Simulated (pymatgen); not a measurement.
# Be₂Cr seen with X-rays and with neutrons

Be₂Cr, hexagonal, space group P6₃/mmc (No. 194), a = 4.313 Å and c = 7.100 Å (computed by DFT). Both patterns were computed from this one structure by kinematic theory, for Cu Kα radiation (1.5418 Å) and neutrons of 1.909 Å (nuclear scattering alone). The axis Q = 4π sin θ/λ doesn’t depend on the wavelength, so lines of the same planes stand at the same place.

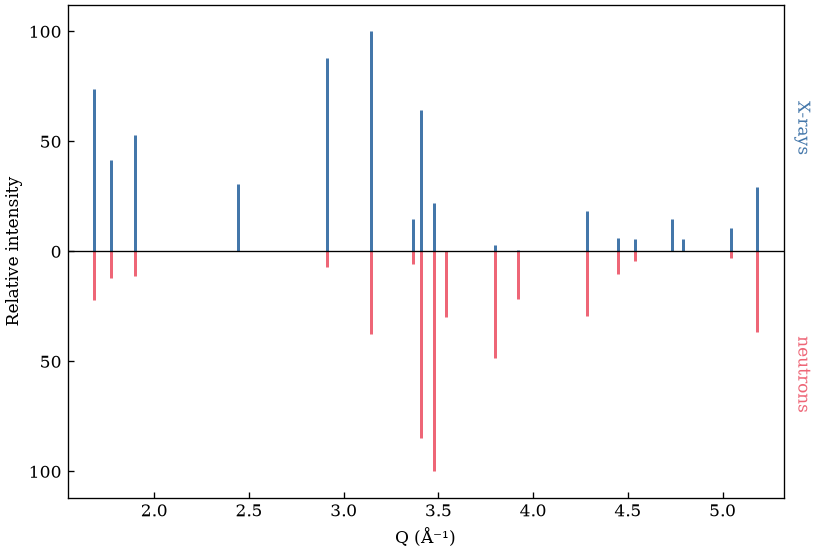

In the range that both cover, (103) (d = 1.999 Å) is the strongest line with X-rays and (201) (d = 1.806 Å) with neutrons. (201) goes from 22 % with X-rays to 100 % with neutrons. (110) goes from 88 % with X-rays to 7 % with neutrons. X-rays scatter from electrons, so Cr with 24 of them outweighs Be with 4, and the atoms' scattering falls off towards high Q. Neutrons scatter from nuclei, without such a fall-off, and with scattering lengths that have nothing to do with the number of electrons: 3.6 fm for Cr and 7.8 fm for Be. The X-ray pattern was computed with B factors of 0.5 to 0.7 Å², the neutron pattern with the atoms at rest. Both patterns are scaled to their strongest line in the range shown; lines under about 2 % are missing. Whether Be₂Cr takes this structure at room conditions isn't tested here.

Wall times of the underlying runs (pymatgen, Be2Cr), all on 1 thread of Arm Neoverse V1, shared host:

| run | wall time |
| --- | --- |
| X-ray powder pattern | 1.6 s |
| neutron powder pattern | 1.6 s |
